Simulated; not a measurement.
# SrCuO₂: which moments are parallel?

SrCuO₂ (space group Cmcm, No. 63). Collinear spins, PBEsol+U. Red arrows stand for moments up, blue ones for moments down; the arrows' direction in space is only a way to draw them. Other atoms are drawn small. Thin lines mark a cell that repeats in the calculation.

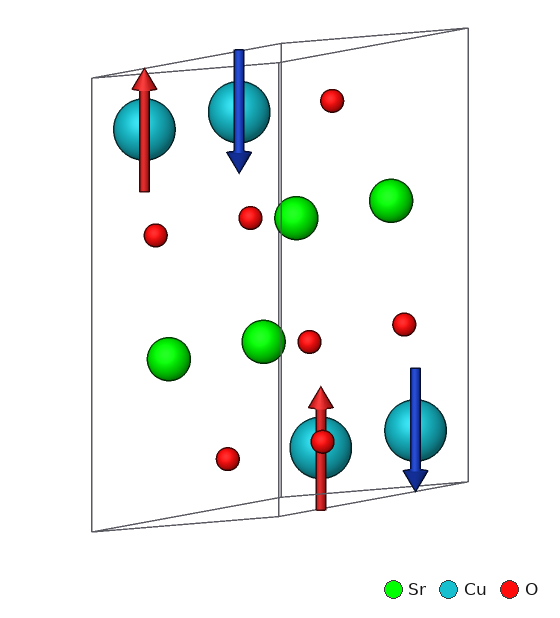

The Cu atoms carry 0.41 μB each, as the program attributes them to the atoms. Counted once each, as many moments point up as down, so the order is antiferromagnetic. Seen from any one Cu atom, both Cu at 2.82 Å are antiparallel; both Cu at 3.58 Å are antiparallel; both Cu at 3.92 Å are parallel. Whether this order is the lowest in energy takes runs of other orders to tell.

The run (SCF, PBEsol+U, spin-polarised, SrCuO2, 16 atoms, k-mesh 6×3×6, cutoff 420 eV) took 38 s on 4 threads of Arm Neoverse V2, shared host.
